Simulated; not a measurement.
**Charge state 0 of Tl_Ca in CaO (Fm-3m)**

One charge state (0) of a substitutional impurity in CaO (Fm-3m), run in a cell of 54 host atoms with 1 Ca taken out and 1 Tl put in.

Program: an electronic-structure code. Level of theory: plane-wave PAW DFT, r2SCAN; relaxation and single points of a defect supercell. Results are calculated unless marked as measured.

## Step 1: Set-up

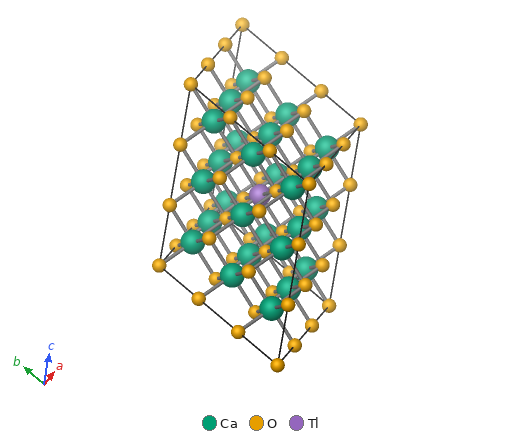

Start, viewed from a free direction; calcium teal, oxygen orange, thallium purple. Bonds to atoms that aren't drawn are left out. Some periodic images of atoms are drawn too.

The cell holds 54 atoms: 26 Ca, 27 O and 1 Tl. Its edges and angles: a = 10.173 Å, b = 10.173 Å, c = 10.173 Å, α = 60.0°, β = 60.0°, γ = 60.0°. It derives from CaO (space group Fm-3m). Nearest the centre at fractional (0.667, 0.667, 0.333): Tl51 at 0.00 Å, O28 at 2.40 Å, O44 at 2.40 Å, O32 at 2.40 Å, O34 at 2.40 Å, O46 at 2.40 Å, O50 at 2.40 Å, Ca21 at 3.39 Å.

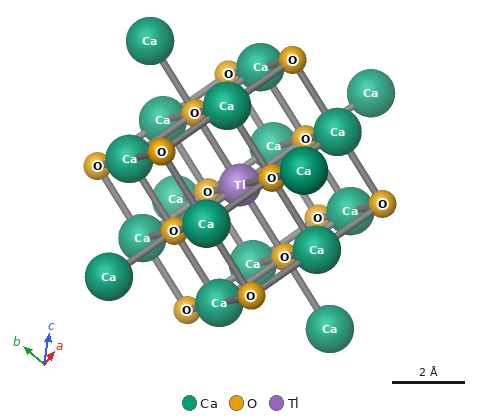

The atoms within 5 Å of the centre.

As a file:

```xyz
54
Lattice="0.0000 7.1931 7.1931 7.1931 0.0000 7.1931 7.1931 7.1931 0.0000" Properties=species:S:1:pos:R:3 pbc="T T T"
Ca    0.0000    0.0000    0.0000
O     2.3977    2.3977    2.3977
Ca    2.3977    2.3977    0.0000
O     4.7954    4.7954    2.3977
Ca    4.7954    4.7954    0.0000
O     7.1931    7.1931    2.3977
Ca    2.3977    0.0000    2.3977
O     4.7954    2.3977    4.7954
Ca    4.7954    2.3977    2.3977
O     7.1931    4.7954    4.7954
Ca    7.1931    4.7954    2.3977
O     9.5908    7.1931    4.7954
Ca    4.7954    0.0000    4.7954
O     7.1931    2.3977    7.1931
Ca    7.1931    2.3977    4.7954
O     9.5908    4.7954    7.1931
Ca    9.5908    4.7954    4.7954
O    11.9885    7.1931    7.1931
Ca    0.0000    2.3977    2.3977
O     2.3977    4.7954    4.7954
Ca    2.3977    4.7954    2.3977
O     4.7954    7.1931    4.7954
Ca    4.7954    7.1931    2.3977
O     7.1931    9.5908    4.7954
Ca    2.3977    2.3977    4.7954
O     4.7954    4.7954    7.1931
Ca    4.7954    4.7954    4.7954
O     7.1931    7.1931    7.1931
Ca    7.1931    7.1931    4.7954
O     9.5908    9.5908    7.1931
Ca    4.7954    2.3977    7.1931
O     7.1931    4.7954    9.5908
Ca    7.1931    4.7954    7.1931
O     9.5908    7.1931    9.5908
Ca    9.5908    7.1931    7.1931
O    11.9885    9.5908    9.5908
Ca    0.0000    4.7954    4.7954
O     2.3977    7.1931    7.1931
Ca    2.3977    7.1931    4.7954
O     4.7954    9.5908    7.1931
Ca    4.7954    9.5908    4.7954
O     7.1931   11.9885    7.1931
Ca    2.3977    4.7954    7.1931
O     4.7954    7.1931    9.5908
Ca    4.7954    7.1931    7.1931
O     7.1931    9.5908    9.5908
Ca    7.1931    9.5908    7.1931
O     9.5908   11.9885    9.5908
Ca    4.7954    4.7954    9.5908
O     7.1931    7.1931   11.9885
Tl    7.1931    7.1931    9.5908
O     9.5908    9.5908   11.9885
Ca    9.5908    9.5908    9.5908
O    11.9885   11.9885   11.9885
```

Known beforehand: the electronic dielectric constant, 3.85, and the static one, 16.67, computed on the host (DFPT, PBEsol, on the r2SCAN cell), and a cell off the functional's own equilibrium shifts the ionic part.

The cell's shortest repeat is 10.2 Å.

The run is spin-polarised, with the moment locked to 1 μB.

## Step 2: Relaxing the atoms, r2SCAN

Each atom starts 0.05 Å or so off its site in a random direction: a symmetric start keeps its symmetry, and would miss off-centre moves and Jahn–Teller distortions. Forces are taken at one point at (¼, ¼, ¼). The electron count is odd, so at least one spin is unpaired; this run locks the moment at 1 μB.

File q0_M1.relax/input.yaml:

```yaml
crystal:
  lattice:
    - [0.0, 2.39769239, 2.39769239]
    - [2.39769239, 0.0, 2.39769239]
    - [2.39769239, 2.39769239, 0.0]
  atoms:
    - { symbol: Ca, position: [0.0, 0.0, 0.0] }
    - { symbol: O, position: [0.5, 0.5, 0.5] }
  supercell: [3, 3, 3]
  defects: [{ substitution: { at: 50, symbol: Tl } }]
basis:
  ecutwfc: 500
  xc_grid: 2
hamiltonian:
  xc: r2scan
  pseudopotentials: { kind: paw, paw: { folder: soft_1 } }
kpoints:
  mp_grid: { grid: [1, 1, 1], shift: [0.25, 0.25, 0.25] }
magnetization:
  spin_polarized: true
  initial_magnetization: 1
  spin_locking: { lock_magnetization: hard }
scf:
  occupations: { method: fixed }
  max_iter: 100
output:
  forces: true
  charged_corrections: { epsilon: 3.85, static_epsilon: 16.67 }
relax:
  f_tol: 0.02
  max_steps: 80
  random_displacement: { amplitude: 0.05, seed: 5001 }
checkpoint:
  write: "../q0_M1.relax.run"
  compress: false
  write_wavefunctions: true
  write_every: 100000
```

Run with:

```bash
dft run input.yaml --threads 4 --pin off --max-ram 15073MiB --backend cpu --events-out ev --progress --plain --runs-dir out
```

Numbers of over 12 decimals in the logs are rounded to 6 here.

What it wrote:

```text
[... repeated set-up lines and file paths are left out, and long positions are rounded to six places ...]
Warning: This run holds its total moment fixed (magnetization.spin_locking.lock_magnetization: hard) and mixes its density by anderson or broyden (scf.mixing.algorithm, typed or taken by auto). [...]
Engine: dft, aarch64-unknown-linux-gnu
Pseudopotentials: kind: paw
Pseudopotential: Ca, paw, valence charge 10, recommended cutoff 500 eV (meta_gga), soft_1/Ca.paw
Pseudopotential: O, paw, valence charge 6, recommended cutoff 500 eV (meta_gga), soft_1/O.paw
Pseudopotential: Tl, paw, valence charge 13, recommended cutoff 500 eV (meta_gga), soft_1/Tl.paw
Functional definition: r2SCAN
  parameter k0 = 0.174
  parameter k1 = 0.065
  parameter a1 = 4.9479
  exchange = r2scan_x(k0 = k0, k1 = k1, a1 = a1)
  correlation = r2scan_c
Crystal: 54 atoms, lattice volume = 744.345 Å³
Basis set: ecut = 500 eV, 18883 PW (Γ), exchange–correlation on 150×150×150 points (8 copies of the dense FFT grid, shifted against one another)
Bands: 272, of which v1, the nominal top of the filled ones, is band 218 counted from 1 (217 counted from 0)
Symmetry: 1 space group operations
k-points: 1
Non-local potential: Ca, projectors of the file, l = 0: 3, l = 1: 2, l = 2: 2
Non-local potential: O, projectors of the file, l = 0: 2, l = 1: 2, l = 2: 1
Non-local potential: Tl, projectors of the file, l = 0: 2, l = 1: 2, l = 2: 2, l = 3: 1
PAW form: soft (Blöchl's): semilocal exchange-correlation on the pseudo side does not see the compensation charge
PAW frozen core: Ca, regenerated for the run's functional (the file was generated under x = pbe(κ = 0.804, μ = 0.219515), c = pbe(β = 0.066725))
PAW frozen core: O, regenerated for the run's functional (the file was generated under x = pbe(κ = 0.804, μ = 0.219515), c = pbe(β = 0.066725))
PAW frozen core: Tl, regenerated for the run's functional (the file was generated under x = pbe(κ = 0.804, μ = 0.219515), c = pbe(β = 0.066725))
PAW one-centre angular grid: Ca, 302 points (default); XC on 160 Gauss nodes
PAW one-centre angular grid: O, 302 points (default); XC on 160 Gauss nodes
PAW one-centre angular grid: Tl, 590 points (default); XC on 160 Gauss nodes
Initial density: superposition of atomic densities (chi_scale 0.1, normalization cell, long waves kept (reshape's long-wave potential 0.05 eV rms))
Starting moments: Σ|m| = 1 μB on 54 of 54 sites
Initial wavefunctions: pseudopotential atomic-orbital guess
Functional: x = r2scan, c = r2scan; τ floored in thin density (d = 2e-4 eV/Å³)
SCF iter   1: F=—  HF=-74276.773571 eV  |F-HF|=—  |Δ(HF+E_count)|=         —  Δρ=4.45e-2 (↑4.45e-2 ↓4.38e-2)  dr2=5.57e1  dr2_τ=3.09e-1  dr2_m=9.94e-3  M=1.000 μB ∫|m|=1.016 μB  β_m=1.20  ethr=3.10e-3  ⟨swp⟩=8.0  Hψ=2288  notcnv=0  defer=106
preconditioner: auto → Resta (q_TF=auto, 2.495 Å⁻¹)  ε∞=3.2  [insulator: Δε(μ)=0.042 eV  Ē_g=18.023 eV  n_scr=180 (ndim 8)  ℏωp=26.6 eV  f_vac=0.000  ε∞_Penn≈3.2]
spin=Collinear: Resta preconditioning applied to the charge; magnetization (m = ρ↑ − ρ↓) channel mixes plain (no charge-response kernel on spin).
SCF iter   2: F=—  HF=-74271.080051 eV  |F-HF|=—  |Δ(HF+E_count)|=    5.69e0  Δρ=1.96e-2 (↑1.87e-2 ↓1.96e-2)  dr2=1.09e1  dr2_τ=2.22e-1  dr2_m=9.21e-2  M=1.000 μB ∫|m|=1.117 μB  β_m=1.20  ethr=3.10e-3  ⟨swp⟩=5.0  Hψ=1115  notcnv=0  defer=105  κ⁻¹=1.0e0(r=1)
SCF iter   3: F=—  HF=-74270.917034 eV  |F-HF|=—  |Δ(HF+E_count)|=   1.63e-1  Δρ=1.22e-2 (↑1.22e-2 ↓1.20e-2)  dr2=4.84e0  dr2_τ=5.01e-2  dr2_m=7.58e-3  M=1.000 μB ∫|m|=1.201 μB  β_m=1.20  ethr=2.51e-3  ⟨swp⟩=2.5  Hψ=862  notcnv=0  defer=101  κ⁻¹=4.0e-2(r=2)
SCF iter   4: F=—  HF=-74271.970921 eV  |F-HF|=—  |Δ(HF+E_count)|=    1.05e0  Δρ=5.59e-3 (↑5.39e-3 ↓5.59e-3)  dr2=7.87e-1  dr2_τ=1.09e-2  dr2_m=1.79e-2  M=1.000 μB ∫|m|=1.170 μB  β_m=1.20  ethr=1.11e-3  ⟨swp⟩=2.5  Hψ=866  notcnv=0  defer=101  κ⁻¹=1.3e-2(r=3)
SCF iter   5: F=—  HF=-74272.229477 eV  |F-HF|=—  |Δ(HF+E_count)|=   2.59e-1  Δρ=2.95e-3 (↑2.95e-3 ↓2.94e-3)  dr2=1.51e-1  dr2_τ=3.91e-3  dr2_m=1.37e-3  M=1.000 μB ∫|m|=1.167 μB  β_m=1.20  ethr=1.81e-4  ⟨swp⟩=3.0  Hψ=958  notcnv=0  defer=102  κ⁻¹=2.9e-3(r=4)
SCF iter   6: F=—  HF=-74272.264860 eV  |F-HF|=—  |Δ(HF+E_count)|=   3.54e-2  Δρ=1.71e-3 (↑1.70e-3 ↓1.71e-3)  dr2=4.86e-2  dr2_τ=1.19e-3  dr2_m=3.64e-4  M=1.000 μB ∫|m|=1.169 μB  β_m=1.20  ethr=3.46e-5  ⟨swp⟩=2.0  Hψ=517  notcnv=0  defer=104  κ⁻¹=7.2e-4(r=5)
SCF iter   7: F=—  HF=-74272.280991 eV  |F-HF|=—  |Δ(HF+E_count)|=   1.61e-2  Δρ=3.41e-4 (↑3.41e-4 ↓3.28e-4)  dr2=2.10e-3  dr2_τ=7.08e-5  dr2_m=1.84e-5  M=1.000 μB ∫|m|=1.173 μB  β_m=1.20  ethr=1.12e-5  ⟨swp⟩=2.0  Hψ=615  notcnv=0  defer=104  κ⁻¹=1.1e-4(r=6)
SCF iter   8: F=—  HF=-74272.284126 eV  |F-HF|=—  |Δ(HF+E_count)|=   3.14e-3  Δρ=2.07e-4 (↑2.06e-4 ↓2.07e-4)  dr2=4.61e-4  dr2_τ=2.98e-5  dr2_m=1.06e-6  M=1.000 μB ∫|m|=1.172 μB  β_m=1.20  ethr=4.82e-7  ⟨swp⟩=3.5  Hψ=1093  notcnv=0  defer=104  κ⁻¹=4.8e-6(r=7)
SCF iter   9: F=—  HF=-74272.284711 eV  |F-HF|=—  |Δ(HF+E_count)|=   5.85e-4  Δρ=1.03e-4 (↑1.03e-4 ↓9.84e-5)  dr2=1.06e-4  dr2_τ=7.49e-6  dr2_m=8.13e-7  M=1.000 μB ∫|m|=1.171 μB  β_m=1.20  ethr=1.06e-7  ⟨swp⟩=2.0  Hψ=928  notcnv=0  defer=104  κ⁻¹=1.8e-6(r=8)
SCF iter  10: F=—  HF=-74272.284874 eV  |F-HF|=—  |Δ(HF+E_count)|=   1.64e-4  Δρ=1.66e-5 (↑1.60e-5 ↓1.66e-5)  dr2=3.15e-6  dr2_τ=1.07e-7  dr2_m=1.56e-7  M=1.000 μB ∫|m|=1.171 μB  β_m=1.20  ethr=2.45e-8  ⟨swp⟩=2.0  Hψ=882  notcnv=0  defer=105  κ⁻¹=1.6e-6(r=8)
SCF iter  11: F=-74272.284877 eV  HF=-74272.284876 eV  |F-HF|=7.50e-7  |Δ(HF+E_count)|=   1.68e-6  Δρ=8.94e-6 (↑8.90e-6 ↓8.94e-6)  dr2=1.11e-6  dr2_τ=3.28e-8  dr2_m=5.28e-9  M=1.000 μB ∫|m|=1.171 μB  ethr=7.25e-10  ⟨swp⟩=3.0  Hψ=1071  notcnv=0
SCF 1 converged in 11 iterations: F = -74272.284877 eV  dr2 = 1.11e-6
  greatest PAW one-centre occupation: 0.995 electrons in one spin orbital (limit 2), on the Ca atom at site 22 (counted from 0), in its partial waves of l = 0
relax step   1: F+E_penalty+E_count = -74272.28487686 eV  Δ(F+E_penalty+E_count) = +0.000e0 eV  max|allowed force component| = 1.599e0 eV/Å  Δτ_max = 0.0000 Å  (11 SCF iters, dr2 threshold 1.00e-5 eV, accepted)
[... the SCF cycles and remarks between the steps are left out from here to the last step ...]
relax step   2: F+E_penalty+E_count = -74272.76394914 eV  Δ(F+E_penalty+E_count) = -4.791e-1 eV  max|allowed force component| = 1.259e0 eV/Å  Δτ_max = 0.1956 Å  (8 SCF iters, dr2 threshold 1.00e-4 eV, accepted)
relax step   3: F+E_penalty+E_count = -74273.25689962 eV  Δ(F+E_penalty+E_count) = -4.930e-1 eV  max|allowed force component| = 3.841e-2 eV/Å  Δτ_max = 0.0939 Å  (7 SCF iters, dr2 threshold 9.91e-5 eV, accepted)
relax step   4: F+E_penalty+E_count = -74273.25690475 eV  Δ(F+E_penalty+E_count) = -5.129e-6 eV  max|allowed force component| = 3.937e-2 eV/Å  Δτ_max = 0.0000 Å  (5 SCF iters, accepted)
SCF iter   1: F=—  HF=-74273.255370 eV  |F-HF|=—  |Δ(HF+E_count)|=         —  Δρ=1.59e-4 (↑1.14e-4 ↓1.59e-4)  dr2=4.00e-4  dr2_τ=1.08e-3  dr2_m=1.34e-5  M=1.000 μB ∫|m|=1.211 μB  β_m=1.20  ethr=1.20e-6  ⟨swp⟩=5.0  Hψ=1026  notcnv=0  defer=104
SCF iter   2: F=—  HF=-74273.256058 eV  |F-HF|=—  |Δ(HF+E_count)|=   6.88e-4  Δρ=7.48e-5 (↑7.48e-5 ↓7.25e-5)  dr2=1.11e-4  dr2_τ=3.18e-6  dr2_m=1.21e-7  M=1.000 μB ∫|m|=1.211 μB  β_m=1.20  ethr=9.20e-8  ⟨swp⟩=2.0  Hψ=978  notcnv=0  defer=104  κ⁻¹=1.0e0(r=1)
SCF iter   3: F=—  HF=-74273.256053 eV  |F-HF|=—  |Δ(HF+E_count)|=   4.67e-6  Δρ=4.48e-5 (↑4.35e-5 ↓4.48e-5)  dr2=3.32e-5  dr2_τ=9.12e-7  dr2_m=2.07e-8  M=1.000 μB ∫|m|=1.211 μB  β_m=1.20  ethr=2.54e-8  ⟨swp⟩=2.0  Hψ=718  notcnv=0  defer=99  κ⁻¹=2.2e-2(r=2)
SCF iter   4: F=—  HF=-74273.257496 eV  |F-HF|=—  |Δ(HF+E_count)|=   1.44e-3  Δρ=1.80e-5 (↑1.80e-5 ↓1.75e-5)  dr2=4.40e-6  dr2_τ=1.67e-7  dr2_m=7.57e-9  M=1.000 μB ∫|m|=1.210 μB  β_m=1.20  ethr=7.62e-9  ⟨swp⟩=2.0  Hψ=825  notcnv=0  defer=99  κ⁻¹=1.8e-3(r=3)
SCF iter   5: F=—  HF=-74273.257497 eV  |F-HF|=—  |Δ(HF+E_count)|=   1.49e-6  Δρ=6.73e-6 (↑6.59e-6 ↓6.73e-6)  dr2=7.33e-7  dr2_τ=2.39e-8  dr2_m=2.96e-9  M=1.000 μB ∫|m|=1.210 μB  β_m=1.20  ethr=1.01e-9  ⟨swp⟩=2.0  Hψ=782  notcnv=0  defer=99  κ⁻¹=1.9e-4(r=4)
SCF iter   6: F=—  HF=-74273.257497 eV  |F-HF|=—  |Δ(HF+E_count)|=   1.30e-7  Δρ=2.58e-6 (↑2.51e-6 ↓2.58e-6)  dr2=1.44e-7  dr2_τ=4.21e-9  dr2_m=2.62e-9  M=1.000 μB ∫|m|=1.210 μB  β_m=1.20  ethr=1.69e-10  ⟨swp⟩=2.0  Hψ=824  notcnv=0  defer=99  κ⁻¹=8.9e-5(r=5)
SCF iter   7: F=-74273.257497 eV  HF=-74273.257497 eV  |F-HF|=6.55e-9  |Δ(HF+E_count)|=   4.82e-8  Δρ=1.22e-6 (↑1.22e-6 ↓1.18e-6)  dr2=1.83e-8  dr2_τ=7.84e-10  dr2_m=4.43e-11  M=1.000 μB ∫|m|=1.210 μB  ethr=2.30e-11  ⟨swp⟩=3.0  Hψ=1390  notcnv=0
SCF 5 converged in 7 iterations: F = -74273.257497 eV  dr2 = 1.83e-8
relax step   5: F+E_penalty+E_count = -74273.25749740 eV  Δ(F+E_penalty+E_count) = -5.926e-4 eV  max|allowed force component| = 8.727e-3 eV/Å  Δτ_max = 0.0047 Å  (7 SCF iters, accepted)
NSCF: frozen V_eff on 1 k-points
the band table was solved once a step of the walk had ended and its energy, with any forces and stress, was formed, with the checks that follow a solve (2449 applications of the Hamiltonian). They found nothing against the state; [...]
iter 1 solved again at ethr=4.19e-12 eV; its pass at ethr=3.10e-3 eV (dr2=1.82e-8 eV) is discarded
SCF iter   1: F=—  HF=-74273.257497 eV  |F-HF|=—  |Δ(HF+E_count)|=         —  Δρ=1.22e-6 (↑1.22e-6 ↓1.18e-6)  dr2=1.83e-8  dr2_τ=7.85e-10  dr2_m=4.43e-11  M=1.000 μB ∫|m|=1.210 μB  β_m=1.20  ethr=4.19e-12  ⟨swp⟩=1.0  Hψ=1510  notcnv=0
SCF iter   2: F=-74273.257497 eV  HF=-74273.257497 eV  |F-HF|=4.86e-9  |Δ(HF+E_count)|=   4.05e-9  Δρ=8.80e-7 (↑8.70e-7 ↓8.80e-7)  dr2=1.02e-8  dr2_τ=3.87e-10  dr2_m=1.77e-12  M=1.000 μB ∫|m|=1.210 μB  ethr=4.19e-12  ⟨swp⟩=2.0  Hψ=947  notcnv=0
SCF 6 converged in 2 iterations: F = -74273.257497 eV  dr2 = 1.02e-8
NSCF: frozen V_eff on 1 k-points
the band table was solved once a step of the walk had ended and its energy, with any forces and stress, was formed, with the checks that follow a solve (1747 applications of the Hamiltonian). They found nothing against the state; [...]
SCF converged after 2 iterations
Stability not checked: this state was not tested for a lower state beside it, because the mixer in use, unlike msr1, does not test its closes by its own steps (another_mixer; see scf.mixing.algorithm and scf.lower_state_search)
Magnetization: 1.0000 μB (218.0000 up, 217.0000 down)
Absolute magnetization: 1.1874 μB (∫|ρ↑−ρ↓|, with the PAW one-centre terms)
Spin contamination: 0.0035 ħ² per cell (⟨S²⟩ above its minimum at these occupations)
Per-site moments (μB) at R_I (Å): [(0.00349757, 0.949705), (-0.00013292, 0.986277), (-1.4500342614972454e-5, 0.988305), [... 51 left out ...]
Free energy (F): -74273.257497 eV
Harris-Foulkes:  -74273.257497 eV  (|F-HF|=4.86e-9)
Internal energy: -74273.257497 eV  (E = F + TS)
E sigma→0 (E₀):  -74273.257497 eV
Fermi energy:    9.311303 (↑ 9.311303, ↓ 7.508983) eV
--- Per-component energies (eV) ---
  E_band       = -2872.626555
  E_kinetic    = 11536.819474
  E_local      = -23997.150058  (includes V_loc(G=0)·N_el)
  E_nonlocal   = 4044.614084
  E_hartree    = 7997.197994
  E_xc         = -5449.684992
  E_vxc        = -7647.768655  (∫ρ·V_xc dr)
  E_paw        = -37311.302563  (= ΣΔE_a)
  E_vpaw       = -3274.485021  (= ΣTr[D̂ρ^β])
  E_aug_tail   = 0.007244  (compensation charges beyond the density's cutoff)
  E_vtau       = 470.940713  (kinetic-family band-sum trace: ∫τ·v_τ [+ j·A + Jᵃ·Aᵃ] dr)
  E_ewald      = -31088.198521
  E_core_change = -5.560161  (= ΣΔE_core)
  E_smearing   = -0.000000  (= −TS)
  E_closure    = -0.000000  (closes the sum)
  Σ components = -74273.257497   (vs F -74273.257497, Δ=0.00e0)
--- Forces (eV/Å), atoms counted from 1 ---
  atom   1  Ca     0.00042765    -0.00161768     0.00117247
  atom   2  O     -0.00014765    -0.00200599    -0.00086902
  [... 25 atoms left out ...]
  atom  28  O      0.00065990    -0.00524716     0.00245103
  [... 3 atoms left out ...]
  atom  32  O      0.00139463     0.00675859    -0.00253076
  atom  33  Ca    -0.00052923    -0.00149170    -0.00170108
  atom  34  O     -0.00191656    -0.00191642     0.00104991
  atom  35  Ca     0.00186185    -0.00155557    -0.00258659
  [... 8 atoms left out ...]
  atom  44  O      0.00336199    -0.00467659    -0.00094511
  atom  45  Ca     0.00017365    -0.00110281    -0.00495861
  atom  46  O      0.00227879     0.00261881    -0.00009440
  [... 3 atoms left out ...]
  atom  50  O     -0.00039222    -0.00206168    -0.00383910
  atom  51  Tl     0.00141685    -0.00842966    -0.00218161
  [... 3 atoms left out ...]
  max |Σ_I F_I| component: 1.08e-1 eV/Å
--- Band table (eV) ---
  k-point 0 ↑: bands = ["-31.4517", "-31.4148", "-31.4006", "-31.4005", [... 264 left out ...] "16.0295", "16.0461", "16.0580", "16.0581"]
  k-point 0 ↓: bands = ["-31.4525", "-31.4158", "-31.4019", "-31.4018", [... 264 left out ...] "16.0321", "16.0545", "16.0652", "16.0653"]
--- Relaxed structure (5 steps of the walk, 5 accepted, 0 SCFs on fresh bases) ---
  F+E_penalty+E_count = -74273.25749740 eV   max|allowed force component| = 8.727e-3 eV/Å
  atoms:
    - { symbol: Ca, position: [-0.000145, 0.001633, -0.001537] }
    - { symbol: O, position: [0.165351, 0.167085, 0.166883] }
    [... 25 atoms left out ...]
    - { symbol: O, position: [0.490921, 0.492501, 0.507469] }
    [... 3 atoms left out ...]
    - { symbol: O, position: [0.490826, 0.841408, 0.158534] }
    - { symbol: Ca, position: [0.331566, 0.667015, 0.333084] }
    - { symbol: O, position: [0.490995, 0.841500, 0.507657] }
    - { symbol: Ca, position: [0.331536, 0.667055, 0.666893] }
    [... 8 atoms left out ...]
    - { symbol: O, position: [0.839716, 0.492500, 0.158651] }
    - { symbol: Ca, position: [0.665337, 0.333265, 0.333051] }
    - { symbol: O, position: [0.839790, 0.492764, 0.507552] }
    [... 3 atoms left out ...]
    - { symbol: O, position: [0.839857, 0.841557, 0.158816] }
    - { symbol: Tl, position: [0.665512, 0.666950, 0.333171] }
    [... 3 atoms left out ...]
```

It took 3.1 min on 4 threads of Arm Neoverse V1, shared host; peak memory 3.2 GiB.

[end of part 1 of 2]

[Logs are printed without paths, hosts, clocks, repeated set-up lines and the standing remarks that a program may print on its own settings, such as how far it seeks lower states.]

[Hosts, paths, dates, database ids (printed as entryN), source tags and the programs' standing remarks are cut or masked in the printed files.]

[A defect's name tells the site on which it was built; relaxed atoms can leave that site.]

[For some hosts the program warned that the k-mesh of the response run may be too coarse for force constants and the static dielectric constant; such warnings are not shown here.]
